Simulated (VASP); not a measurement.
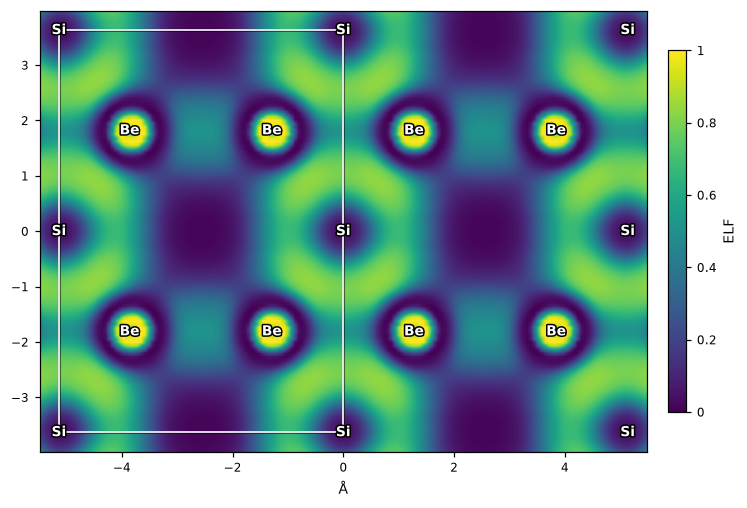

Figure. Be₂Si. ELF on the (110) plane of the conventional cell.

Space group Fm-3m; a structure from a database of computed crystals, not necessarily the ambient phase; computed pressure about 6 GPa in this cell.

Level of theory: Kohn-Sham DFT of a periodic cell, SCAN with rVV10, VASP PAW PBE potentials, gw in VASP.

What do the fields say about this system?

Atoms in the plane: Si and Be.
Be–Si (2.22 Å): the ELF peaks at about 0.85 in the valence shell of Si, 1.1 Å from its nucleus, and is about 0.85 at the midpoint.

Run time: the VASP run behind this (3 atoms in its input) needed 2.5 min (wall time) on one MPI rank of Intel Xeon 6975P-C (Granite Rapids). The host was shared with other jobs, which can slow a run.
